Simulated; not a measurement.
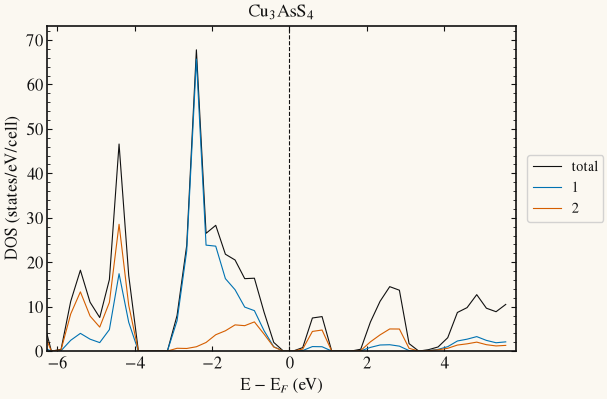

Density of states. Energies are counted from the Fermi level. The partial curves are projected on Löwdin-orthogonalised atomic shells; they sum to less than the total at higher energies, where shells without a projector contribute.

Calculation on Cu3AsS4, space group Pmn2_1 (No. 31), 16 atoms in the cell, a database entry, rescaled; a = 7.43 Å, b = 6.46 Å, c = 6.18 Å, α = 90.00°, β = 90.00°, γ = 90.00°.

Method: DFT with r2SCAN, PAW plane waves, no spin polarisation, 5×5×6 k mesh, 500 eV cutoff, Fermi-Dirac smearing of 0.1 eV.

**Assign each number in the legend. The candidates: Cu, S.**

1 is Cu; 2 is S.

**Is there a gap at the Fermi level, and how wide?**

There is a gap; over the k points computed it is 0.39 eV.

The atoms aren't at rest in this cell (largest force 0.6 eV/Å), so the relaxed material can differ.

Run time: the run behind this (16 atoms in its input) took 5.1 min of wall time on one thread (processor not recorded). The program was a development build.
